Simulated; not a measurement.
# Run report: AgI, elastic-constant calculation

AgI (Fm-3m, 2 atoms in the cell), computed with DFT, LDA, PAW with the program's default frozen-core files, scalar-relativistic; elastic constants from stresses of strained cells, no spin polarisation.

The structure derives from an entry of the Crystallography Open Database. It belongs to a series of runs on one base structure; here: at zero pressure.

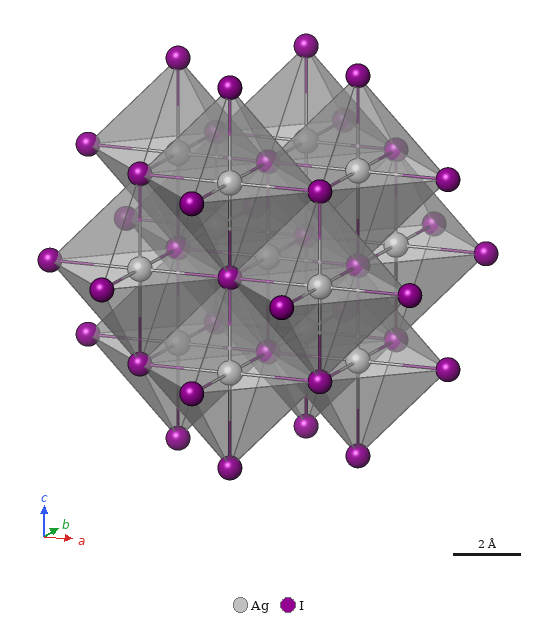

**Figure 1.** The structure (polyhedral view of the cell 4 times as large as that of the calculation, set on its symmetry axes, seen slightly off an axis; polyhedra are completed across the faces of the cell).

### Input
```yaml
crystal:
  lattice:
    - [0.0, 2.94974785348, 2.94974785348]
    - [2.94974785348, 0.0, 2.94974785348]
    - [2.94974785348, 2.94974785348, 0.0]
  atoms:
    - { symbol: Ag, position: [0.5, 0.5, 0.5] }
    - { symbol: I, position: [0.0, 0.0, 0.0] }
kpoints:
  mp_grid: { grid: [14, 14, 14] }
scf:
  occupations: { method: fixed }
hamiltonian:
  xc: lda
  pseudopotentials: { kind: paw }
elastic:
  mode: relaxed_ion
  stencil: two_point
  amplitude: 0.005
```

Launched with:
```bash
dft run input.yaml --threads 1 --pin off --max-ram 3072MiB --backend cpu --events-out ev --progress --plain --runs-dir out
```

### The program's output
```
Engine: dft, x86_64-unknown-linux-gnu
Pseudopotentials: kind: paw
Pseudopotential: Ag, paw, valence charge 19, recommended cutoff 420 eV (normal), Ag.paw
Pseudopotential: I, paw, valence charge 17, recommended cutoff 420 eV (normal), I.paw
Functional definition: SPW92
  exchange = slater_x
  correlation = pw_c
Crystal: 2 atoms, lattice volume = 51.332 Å³
Basis set: ecut = 420 eV, 965 PW (Γ)
Bands: 22, of which v1, the nominal top of the filled ones, is band 18 counted from 1 (17 counted from 0)
Symmetry: 48 space group operations
Space group: Fm-3m (ITA 225), of the structure as read, at distance tolerance 3.7e-5 Å
k-points: 104 of 2744
Non-local potential: Ag, projectors of the file, l = 0: 3, l = 1: 2, l = 2: 2, l = 3: 1
Non-local potential: I, projectors of the file, l = 0: 2, l = 1: 2, l = 2: 2, l = 3: 2
PAW form: soft (Blöchl's): semilocal exchange-correlation on the pseudo side does not see the compensation charge
PAW frozen core: Ag, regenerated for the run's functional, and the local potential with it (the file was generated under x = pbe(κ = 0.804, μ = 0.2195149727645171), c = pbe(β = 0.06672455060314922))
PAW frozen core: I, regenerated for the run's functional, and the local potential with it (the file was generated under x = pbe(κ = 0.804, μ = 0.2195149727645171), c = pbe(β = 0.06672455060314922))
PAW one-centre angular grid: Ag, 590 points (default); XC on 64 Gauss nodes
PAW one-centre angular grid: I, 590 points (default); XC on 64 Gauss nodes
Initial density: superposition of atomic densities (neutral atoms: chi_scale 0, normalization atom), corrected by the library's trained network
Initial wavefunctions: pseudopotential atomic-orbital guess
Functional: x = slater, c = lda
SCF iter   1: F=—  HF=-14814.246009 eV  |F-HF|=—  |Δ(HF+E_count)|=         —  Δρ=8.68e-3  dr2=2.89e-2  ethr=1.77e-3  ⟨swp⟩=4.8  Hψ=8897  notcnv=0  defer=202
preconditioner: auto → none  [insulator: Δε(μ)=0.089 eV  Ē_g=9.945 eV  n_scr=14 (ndim 8)  ℏωp=22.0 eV  f_vac=0.031  ε∞_Penn≈5.9]
SCF iter   2: F=—  HF=-14814.238224 eV  |F-HF|=—  |Δ(HF+E_count)|=   7.78e-3  Δρ=4.23e-3  dr2=6.23e-3  ethr=8.01e-5  ⟨swp⟩=2.7  Hψ=5181  notcnv=0  defer=203
SCF iter   3: F=—  HF=-14814.236527 eV  |F-HF|=—  |Δ(HF+E_count)|=   1.70e-3  Δρ=1.76e-3  dr2=6.07e-4  ethr=1.73e-5  ⟨swp⟩=2.9  Hψ=4690  notcnv=0  defer=204
SCF iter   4: F=—  HF=-14814.236431 eV  |F-HF|=—  |Δ(HF+E_count)|=   9.53e-5  Δρ=5.20e-4  dr2=4.97e-5  ethr=1.69e-6  ⟨swp⟩=2.0  Hψ=2676  notcnv=0  defer=204
SCF iter   5: F=—  HF=-14814.236423 eV  |F-HF|=—  |Δ(HF+E_count)|=   8.20e-6  Δρ=3.13e-5  dr2=4.36e-7  ethr=1.38e-7  ⟨swp⟩=1.0  Hψ=2295  notcnv=0  defer=200
SCF iter   6: F=—  HF=-14814.236432 eV  |F-HF|=—  |Δ(HF+E_count)|=   9.31e-6  Δρ=9.26e-6  dr2=5.91e-8  ethr=1.21e-9  ⟨swp⟩=2.0  Hψ=3186  notcnv=0  defer=198
SCF iter   7: F=—  HF=-14814.236432 eV  |F-HF|=—  |Δ(HF+E_count)|=   1.89e-8  Δρ=1.19e-6  dr2=8.28e-10  ethr=1.64e-10  ⟨swp⟩=2.0  Hψ=2999  notcnv=0  defer=199
SCF iter   8: F=—  HF=-14814.236432 eV  |F-HF|=—  |Δ(HF+E_count)|=  2.78e-10  Δρ=1.86e-7  dr2=1.28e-11  ethr=2.30e-12  ⟨swp⟩=2.0  Hψ=3287  notcnv=0  defer=199
SCF iter   9: F=—  HF=-14814.236432 eV  |F-HF|=—  |Δ(HF+E_count)|=    0.00e0  Δρ=2.95e-8  dr2=2.78e-13  ethr=3.56e-14 (applied; sched 1.00e-12)  ⟨swp⟩=2.1  Hψ=4145  notcnv=0  defer=199
SCF iter  10: F=-14814.236432 eV  HF=-14814.236432 eV  |F-HF|=1.82e-12  |Δ(HF+E_count)|=    0.00e0  Δρ=3.90e-9  dr2=5.23e-15  ethr=1.00e-12  ⟨swp⟩=7.5  Hψ=11186  notcnv=0
SCF 1 converged in 10 iterations: F = -14814.236432 eV  dr2 = 5.23e-15
  greatest PAW one-centre occupation: 1.002 electrons in one spin orbital (limit 2), on the Ag atom at site 0 (counted from 0), in its partial waves of l = 0
Crystal: 2 atoms, lattice volume = 51.075 Å³
Symmetry: 16 space group operations
k-points: 244 of 2744
Initial density: handed on by an earlier stage of this run
Initial wavefunctions: those handed on with the density
iter 1 solved again at ethr=1.86e-7 eV; its pass at ethr=3.10e-3 eV (dr2=6.71e-5 eV) is discarded
SCF iter   1: F=—  HF=-14814.236070 eV  |F-HF|=—  |Δ(HF+E_count)|=         —  Δρ=1.81e-4  dr2=1.15e-5  ethr=1.86e-7  ⟨swp⟩=3.0  Hψ=27584  notcnv=0  defer=488
preconditioner: auto → none  [insulator: Δε(μ)=0.111 eV  Ē_g=10.045 eV  n_scr=14 (ndim 8)  ℏωp=22.0 eV  f_vac=0.026  ε∞_Penn≈5.8]
SCF iter   2: F=—  HF=-14814.236069 eV  |F-HF|=—  |Δ(HF+E_count)|=   7.52e-7  Δρ=7.58e-5  dr2=1.32e-6  ethr=3.20e-8  ⟨swp⟩=2.0  Hψ=7558  notcnv=0  defer=444
SCF iter   3: F=—  HF=-14814.236073 eV  |F-HF|=—  |Δ(HF+E_count)|=   3.83e-6  Δρ=2.11e-5  dr2=1.50e-7  ethr=3.68e-9  ⟨swp⟩=2.6  Hψ=8685  notcnv=0  defer=427
SCF iter   4: F=—  HF=-14814.236073 eV  |F-HF|=—  |Δ(HF+E_count)|=   1.08e-8  Δρ=9.67e-6  dr2=4.70e-8  ethr=4.16e-10  ⟨swp⟩=2.2  Hψ=7901  notcnv=0  defer=428
SCF iter   5: F=—  HF=-14814.236073 eV  |F-HF|=—  |Δ(HF+E_count)|=   1.26e-8  Δρ=1.55e-6  dr2=8.03e-10  ethr=1.31e-10  ⟨swp⟩=2.0  Hψ=9380  notcnv=0  defer=428
SCF iter   6: F=—  HF=-14814.236073 eV  |F-HF|=—  |Δ(HF+E_count)|=  8.19e-11  Δρ=2.48e-7  dr2=1.05e-11  ethr=2.23e-12  ⟨swp⟩=2.0  Hψ=7933  notcnv=0  defer=428
SCF iter   7: F=-14814.236073 eV  HF=-14814.236073 eV  |F-HF|=1.82e-12  |Δ(HF+E_count)|=  9.09e-12  Δρ=1.67e-8  dr2=9.00e-14  ethr=1.00e-12  ⟨swp⟩=3.7  Hψ=23286  notcnv=0
SCF 2 converged in 7 iterations: F = -14814.236073 eV  dr2 = 9.00e-14
Crystal: 2 atoms, lattice volume = 51.588 Å³
iter 1 solved again at ethr=1.98e-9 eV; its pass at ethr=3.10e-3 eV (dr2=7.14e-7 eV) is discarded
SCF iter   1: F=—  HF=-14814.236047 eV  |F-HF|=—  |Δ(HF+E_count)|=         —  Δρ=2.53e-4  dr2=7.21e-7  ethr=1.98e-9  ⟨swp⟩=2.1  Hψ=23951  notcnv=0  defer=382
preconditioner: auto → none  [insulator: Δε(μ)=0.148 eV  Ē_g=9.994 eV  n_scr=14 (ndim 8)  ℏωp=21.9 eV  f_vac=0.026  ε∞_Penn≈5.8]
SCF iter   2: F=—  HF=-14814.236070 eV  |F-HF|=—  |Δ(HF+E_count)|=   2.26e-5  Δρ=1.26e-4  dr2=1.79e-7  ethr=1.98e-9  ⟨swp⟩=1.0  Hψ=5368  notcnv=0  defer=382
SCF iter   3: F=—  HF=-14814.236077 eV  |F-HF|=—  |Δ(HF+E_count)|=   7.52e-6  Δρ=1.75e-5  dr2=1.08e-7  ethr=4.98e-10  ⟨swp⟩=2.0  Hψ=7262  notcnv=0  defer=382
SCF iter   4: F=—  HF=-14814.236077 eV  |F-HF|=—  |Δ(HF+E_count)|=   1.78e-8  Δρ=6.50e-7  dr2=1.16e-10  ethr=3.01e-10  ⟨swp⟩=2.0  Hψ=7347  notcnv=0  defer=382
SCF iter   5: F=—  HF=-14814.236077 eV  |F-HF|=—  |Δ(HF+E_count)|=  4.55e-11  Δρ=1.08e-7  dr2=3.20e-12  ethr=3.23e-13 (applied; sched 1.00e-12)  ⟨swp⟩=2.2  Hψ=9814  notcnv=0  defer=382
SCF iter   6: F=—  HF=-14814.236077 eV  |F-HF|=—  |Δ(HF+E_count)|=  1.82e-12  Δρ=1.62e-8  dr2=2.77e-13  ethr=8.88e-15 (applied; sched 1.00e-12)  ⟨swp⟩=2.2  Hψ=9177  notcnv=0  defer=382
SCF iter   7: F=-14814.236077 eV  HF=-14814.236077 eV  |F-HF|=5.46e-12  |Δ(HF+E_count)|=  1.82e-12  Δρ=4.20e-9  dr2=4.71e-15  ethr=1.00e-12  ⟨swp⟩=4.1  Hψ=17277  notcnv=0
SCF 3 converged in 7 iterations: F = -14814.236077 eV  dr2 = 4.71e-15
Crystal: 2 atoms, lattice volume = 51.331 Å³
Symmetry: 8 space group operations
k-points: 428 of 2744
iter 1 solved again at ethr=3.83e-8 eV; its pass at ethr=3.10e-3 eV (dr2=1.38e-5 eV) is discarded
SCF iter   1: F=—  HF=-14814.236367 eV  |F-HF|=—  |Δ(HF+E_count)|=         —  Δρ=7.59e-5  dr2=1.15e-6  ethr=3.83e-8  ⟨swp⟩=3.0  Hψ=48354  notcnv=0  defer=856
preconditioner: auto → none  [insulator: Δε(μ)=0.154 eV  Ē_g=10.019 eV  n_scr=14 (ndim 8)  ℏωp=22.0 eV  f_vac=0.027  ε∞_Penn≈5.8]
SCF iter   2: F=—  HF=-14814.236383 eV  |F-HF|=—  |Δ(HF+E_count)|=   1.63e-5  Δρ=3.38e-5  dr2=1.98e-7  ethr=3.21e-9  ⟨swp⟩=1.1  Hψ=9924  notcnv=0  defer=624
SCF iter   3: F=—  HF=-14814.236383 eV  |F-HF|=—  |Δ(HF+E_count)|=   2.06e-8  Δρ=2.82e-6  dr2=1.65e-9  ethr=5.50e-10  ⟨swp⟩=2.8  Hψ=16632  notcnv=0  defer=624
SCF iter   4: F=—  HF=-14814.236383 eV  |F-HF|=—  |Δ(HF+E_count)|=   1.05e-9  Δρ=6.32e-7  dr2=2.06e-10  ethr=4.59e-12  ⟨swp⟩=2.1  Hψ=15347  notcnv=0  defer=624
SCF iter   5: F=—  HF=-14814.236383 eV  |F-HF|=—  |Δ(HF+E_count)|=  4.00e-11  Δρ=3.41e-7  dr2=5.81e-11  ethr=5.72e-13 (applied; sched 1.00e-12)  ⟨swp⟩=2.1  Hψ=17103  notcnv=0  defer=624
SCF iter   6: F=—  HF=-14814.236383 eV  |F-HF|=—  |Δ(HF+E_count)|=  2.18e-11  Δρ=1.01e-7  dr2=5.42e-12  ethr=1.62e-13 (applied; sched 1.00e-12)  ⟨swp⟩=2.0  Hψ=11847  notcnv=0  defer=624
SCF iter   7: F=—  HF=-14814.236383 eV  |F-HF|=—  |Δ(HF+E_count)|=    0.00e0  Δρ=1.95e-8  dr2=1.51e-13  ethr=1.50e-14 (applied; sched 1.00e-12)  ⟨swp⟩=2.0  Hψ=12592  notcnv=0  defer=624
SCF iter   8: F=-14814.236383 eV  HF=-14814.236383 eV  |F-HF|=0.00e0  |Δ(HF+E_count)|=    0.00e0  Δρ=2.26e-9  dr2=1.29e-15  ethr=1.00e-12  ⟨swp⟩=4.0  Hψ=30388  notcnv=0
SCF 4 converged in 8 iterations: F = -14814.236383 eV  dr2 = 1.29e-15
iter 1 solved again at ethr=5.14e-10 eV; its pass at ethr=3.10e-3 eV (dr2=1.85e-7 eV) is discarded
SCF iter   1: F=—  HF=-14814.236375 eV  |F-HF|=—  |Δ(HF+E_count)|=         —  Δρ=1.32e-4  dr2=1.85e-7  ethr=5.14e-10  ⟨swp⟩=2.1  Hψ=42020  notcnv=0  defer=517
preconditioner: auto → none  [insulator: Δε(μ)=0.154 eV  Ē_g=10.019 eV  n_scr=14 (ndim 8)  ℏωp=22.0 eV  f_vac=0.026  ε∞_Penn≈5.8]
SCF iter   2: F=—  HF=-14814.236381 eV  |F-HF|=—  |Δ(HF+E_count)|=   6.58e-6  Δρ=6.60e-5  dr2=4.63e-8  ethr=5.14e-10  ⟨swp⟩=1.0  Hψ=9416  notcnv=0  defer=517
SCF iter   3: F=—  HF=-14814.236383 eV  |F-HF|=—  |Δ(HF+E_count)|=   2.19e-6  Δρ=2.41e-6  dr2=2.90e-9  ethr=1.29e-10  ⟨swp⟩=1.0  Hψ=9416  notcnv=0  defer=517
SCF iter   4: F=—  HF=-14814.236383 eV  |F-HF|=—  |Δ(HF+E_count)|=  8.49e-10  Δρ=4.63e-8  dr2=9.94e-13  ethr=8.05e-12  ⟨swp⟩=2.0  Hψ=14008  notcnv=0  defer=517
SCF iter   5: F=-14814.236383 eV  HF=-14814.236383 eV  |F-HF|=0.00e0  |Δ(HF+E_count)|=  5.46e-12  Δρ=9.68e-9  dr2=5.43e-14  ethr=1.00e-12  ⟨swp⟩=5.2  Hψ=38043  notcnv=0
SCF 5 converged in 5 iterations: F = -14814.236383 eV  dr2 = 5.43e-14
SCF converged after 10 iterations
Free energy (F): -14814.236432 eV
Harris-Foulkes:  -14814.236432 eV  (|F-HF|=1.82e-12)
Internal energy: -14814.236432 eV  (E = F + TS)
E sigma→0 (E₀):  -14814.236432 eV
Fermi energy:    10.944624 eV
--- Per-component energies (eV) ---
  E_band       = -646.137234
  E_kinetic    = 719.515290
  E_local      = -4428.772613  (includes V_loc(G=0)·N_el)
  E_nonlocal   = 3.439858
  E_hartree    = 2129.398611
  E_xc         = -310.577217
  E_vxc        = -362.740556  (∫ρ·V_xc dr)
  E_paw        = -8432.588372  (= ΣΔE_a)
  E_vpaw       = -836.376797  (= ΣTr[D̂ρ^β])
  E_aug_tail   = 0.000365  (compensation charges beyond the density's cutoff)
  E_ewald      = -4496.158378
  E_core_change = 1.506023  (= ΣΔE_core)
  E_smearing   = -0.000000  (= −TS)
  E_closure    = 0.000000  (closes the sum)
  Σ components = -14814.236432   (vs F -14814.236432, Δ=0.00e0)
--- Forces (eV/Å), atoms counted from 1 ---
  atom   1  Ag     0.00000000    -0.00000000     0.00000000
  atom   2  I     -0.00000000     0.00000000     0.00000000
  max |Σ_I F_I| component: 8.68e-29 eV/Å
--- Stress (GPa, compression-positive) ---
       -0.004536       0.000000      -0.000000
        0.000000      -0.004536       0.000000
       -0.000000      -0.000000      -0.004536
  P = ⅓ Tr σ = -0.0045 GPa (-0.045 kbar)
--- Band table (eV; the first three rows and the last of 104) ---
  k-point 0: bands = ["-79.9408", "-43.5227", "-43.5227", "-43.5227", "-34.1586", "-34.1586", "-34.1555", "-34.1555", "-34.1555", "-2.8368", "7.1506", "7.1506", "7.1979", "7.1979", "7.1979", "9.2856", "9.2856", "9.2856", "11.8314", "19.0593", "19.0593", "19.0593"]
  k-point 1: bands = ["-79.9408", "-43.5228", "-43.5228", "-43.5228", "-34.1585", "-34.1585", "-34.1555", "-34.1555", "-34.1555", "-2.8036", "7.0722", "7.0722", "7.1575", "7.2076", "7.2076", "8.9463", "9.3917", "9.3917", "12.2263", "18.3840", "18.9795", "18.9795"]
  k-point 2: bands = ["-79.9408", "-43.5230", "-43.5228", "-43.5228", "-34.1585", "-34.1585", "-34.1555", "-34.1554", "-34.1554", "-2.7076", "6.8747", "6.8747", "6.9816", "7.2445", "7.2445", "8.3566", "9.6596", "9.6596", "13.0108", "17.5993", "18.4865", "18.4865"]
  k-point 103: bands = ["-79.9408", "-43.5236", "-43.5234", "-43.5233", "-34.1586", "-34.1580", "-34.1553", "-34.1550", "-34.1545", "-1.9265", "6.1327", "6.3019", "6.4736", "7.5894", "7.7311", "7.8411", "7.9417", "8.4983", "13.7971", "17.0077", "17.3985", "18.2898"]
--- Elastic constants: 2 strain directions × 2 members + reference (group order 48) ---
  dense FFT box of the reference and of every strained cell: 30×30×30
  strains applied: 11, 23; error gains: componentwise 1.00 (the most a stress slope's error grows in a printed constant), spectral 1.73 (1 for all six strains in a standard setting)
  C = ∂σ_k/∂η_j (tension-positive GPa; Voigt order 11 22 33 23 13 12):
        89.494     38.924     38.924     -0.000     -0.000      0.000
        38.924     89.494     38.924      0.000     -0.000     -0.000
        38.924     38.924     89.494     -0.000      0.000      0.000
        -0.000      0.000      0.000     12.395      0.000     -0.000
        -0.000      0.000     -0.000     -0.000     12.395      0.000
         0.000     -0.000     -0.000     -0.000     -0.000     12.395
  reference stress σ⁰ (GPa):      0.005      0.005      0.005      0.000      0.000     -0.000
  C* (energy form; C + prestress term) asymmetry max|C*_kj − C*_jk| = 7.105e-15 GPa — a small one proves nothing (zero by symmetry where the batch's group is 432, −43m or m−3m); a large one is finite-difference/SCF noise where every solve meets its electron count
  moduli (Voigt/Reuss/Hill, GPa): K = 55.78/55.78/55.78   G = 17.55/15.57/16.56   E = 45.21   ν = 0.365
  mechanically stable: yes (min eigenvalue of sym C = 12.39 GPa)
  strain η (Voigt 11):  stress-route row diagonal C_11 = 89.49 GPa, energy-path curvature d²(F+E_count+ΔE)/dδ²/Ω₀ = 89.38 GPa
         δ    σ_11 (GPa)             F (eV)   n_scf  n_hpsi   n_pw
    -5.000e-3      -0.4590      -14814.2360729       7   96227   1014   relax 0 steps, max|allowed force component| 1.77e-28 eV/Å
     5.000e-3       0.4359      -14814.2360772       7   84096   1026   relax 0 steps, max|allowed force component| 1.97e-30 eV/Å
  strain η (Voigt 23):  stress-route row diagonal C_44 = 12.39 GPa, energy-path curvature d²(F+E_count+ΔE)/dδ²/Ω₀ = 12.35 GPa
         δ    σ_23 (GPa)             F (eV)   n_scf  n_hpsi   n_pw
    -5.000e-3      -0.0620      -14814.2363833       8  169031   1018   relax 0 steps, max|allowed force component| 5.13e-29 eV/Å
     5.000e-3       0.0620      -14814.2363833       5  119743   1018   relax 0 steps, max|allowed force component| 1.00e-28 eV/Å
```

### File elastic.tsv
```
# convention: tension-positive GPa; Voigt order 11 22 33 23 13 12; engineering shear strains; stresses and constants hold the Pulay correction, whose part of sigma0, of c and of each member's stress the lines and columns named pulay_correction_..._gpa give (of
# sigma0_gpa = 4.5364606268e-3 4.5364606268e-3 4.5364606268e-3 9.2644447322e-17 1.7370833873e-16 -6.9483335492e-17
# pulay_correction_sigma0_gpa = -3.3451247272e-2 -3.3451247272e-2 -3.3451247272e-2 2.8272841590e-21 1.4136420795e-21 -2.5445557431e-20
# c_energy_asymmetry_gpa = 7.1054273576e-15
# group_order = 48
# error_gain_componentwise = 1.0000000000e0	error_gain_spectral = 1.7320508076e0
# k_voigt_gpa = 5.5780730010e1	k_reuss_gpa = 5.5780730010e1	k_hill_gpa = 5.5780730010e1
# g_voigt_gpa = 1.7550884827e1	g_reuss_gpa = 1.5569852111e1	g_hill_gpa = 1.6560368469e1
# youngs_gpa = 4.5207337243e1	poisson = 3.6492546430e-1
# min_eigenvalue_gpa = 1.2394921064e1	stable = true
# k	c_k1_gpa	c_k2_gpa	c_k3_gpa	c_k4_gpa	c_k5_gpa	c_k6_gpa	c_energy_k1_gpa	c_energy_k2_gpa	c_energy_k3_gpa	c_energy_k4_gpa	c_energy_k5_gpa	c_energy_k6_gpa	pulay_correction_c_k1_gpa	pulay_correction_c_k2_gpa	pulay_correction_c_k3_gpa	pulay_correction_c_k4_gpa	pu
```

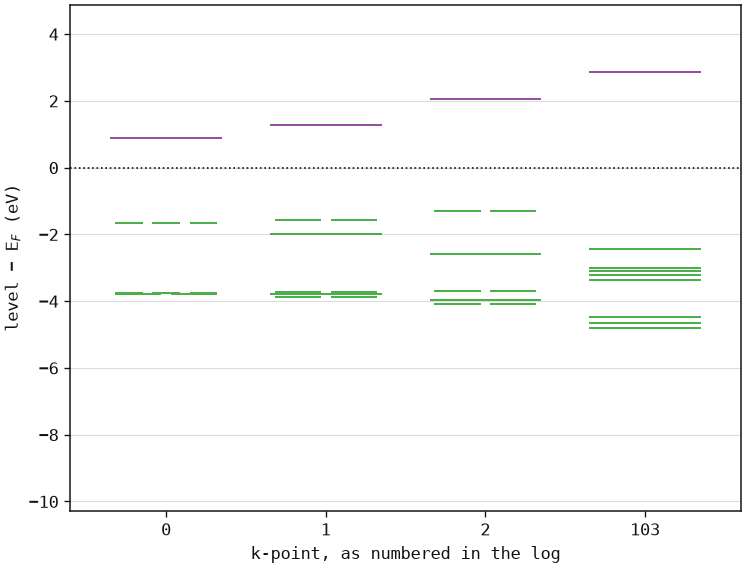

**Figure 2.** Kohn–Sham levels near the Fermi level (dotted) at the few k-points that the log prints; levels within 0.02 eV of each other stand side by side. Among these points the highest filled and lowest empty levels are 2.17 eV apart; the gap on the full mesh, 0.16 eV, has an edge at a point that isn't printed.

### Key numbers

```csv
quantity,value
outcome,converged
space group (tolerance 0.01 Å),Fm-3m (225)
electrons treated,36
free energy,−14814.2364 eV
Fermi energy,10.945 eV
gap on the k-point mesh,0.16 eV
pressure,0.00 GPa
largest force (length of the vector),under 0.001 eV/Å
hardware,"1 thread of Intel Xeon (Sapphire Rapids), 64 GiB of memory available, shared host"
wall time,51 s
peak memory,0.7 GiB
```
